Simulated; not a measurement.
# Zr_B in BP: formation energy and charge states

Zr on a B site (Zr_B) in BP (F4̄3m), in a supercell of 54 atoms. The energies are r²SCAN results of an electronic-structure code. Formation energies are given with chemical potentials of the pure elements. For B that is the B-rich limit. Other conditions shift all charge states alike, by an amount that depends on the compounds of Zr too. The solid line is the lowest formation energy, dotted lines continue each charge state, and the slope is the charge.

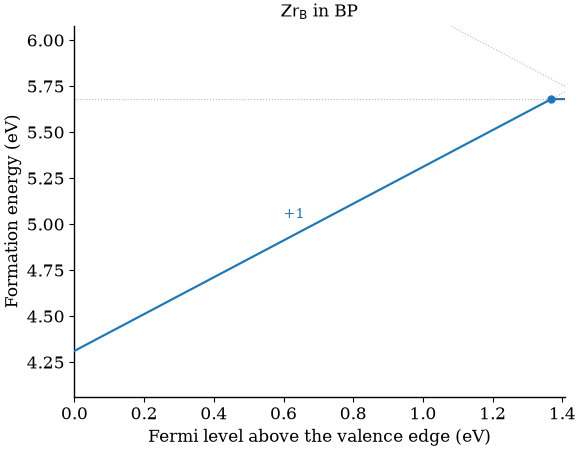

**Which charge state is the lowest with the Fermi level 0.3 eV above the valence edge, and what does the defect cost there?** +1, at 4.61 eV.

**Where is the level ε(+1/0)?** 1.37 eV above the valence edge, which is 0.04 eV below the conduction edge.

**Does it act as a donor or an acceptor when the Fermi level is in the middle of the gap?** As a donor: it is positively charged.

Levels within about 0.2 eV of a band edge can't be told from shallow ones in a cell of 54 atoms. Charge states from +1 to −1 were run. Charged states carry corrections for the periodic images and the potential's zero, of up to 0.63 eV. The gap is 1.41 eV in r²SCAN, as a rule still less than the measured one. The chemical potential of Zr is that of the pure element; where a compound with the host's elements holds it more firmly, the true limit is lower, which raises all these energies alike and leaves the levels alone.

Values given without a source come from calculations.

Wall times in the study that this comes from, which may hold more runs than are used here, all on 4 threads of Arm Neoverse V1, shared host:

| run | level | formula | atoms | charge | k-mesh | cutoff | runs | wall time |
| --- | --- | --- | --- | --- | --- | --- | --- | --- |
| relaxation of atoms | r2SCAN | ZrB26P27 | 54 | -1 | 2×2×2 | 500 eV | 1 | 4.9 min |
| relaxation of atoms | r2SCAN, spin-polarised | ZrB26P27 | 54 | 0 | 2×2×2 | 500 eV | 1 | 28 min |
| relaxation of atoms | r2SCAN | ZrB26P27 | 54 | +1 | 2×2×2 | 500 eV | 1 | 7.1 min |
| relaxation of atoms | r2SCAN, spin-polarised | ZrB26P27 | 54 | -1 | 2×2×2 | 500 eV | 1 | 16 min |
| relaxation of atoms | r2SCAN | BP | 2 | 0 | 6×6×6 | 500 eV | 1 | 1.2 s |
| SCF, from a saved state | r2SCAN | ZrB26P27 | 54 | -1 | 2×2×2 | 500 eV | 1 | 29 s |
| SCF, from a saved state | r2SCAN, spin-polarised | ZrB26P27 | 54 | 0 | 2×2×2 | 500 eV | 3 | 2 to 2.3 min each |
| SCF and fields at the nuclei, from a saved state | r2SCAN, spin-polarised | ZrB26P27 | 54 | 0 | 2×2×2 | 500 eV | 1 | 65 s |
| SCF, from a saved state | r2SCAN | ZrB26P27 | 54 | +1 | 2×2×2 | 500 eV | 1 | 29 s |
| SCF and fields at the nuclei, from a saved state | r2SCAN, spin-polarised | ZrB26P27 | 54 | -1 | 2×2×2 | 500 eV | 1 | 61 s |
| SCF and bands | r2SCAN | BP | 2 | 0 | 6×6×6 | 500 eV | 1 | 2.1 s |
| place-levels (post-processing) | r2SCAN | ZrB26P27 | 54 | 0 | – | – | 1 | 0.48 s |

Each time is that of one step. Some steps read the files of earlier runs, which need not all be listed here.
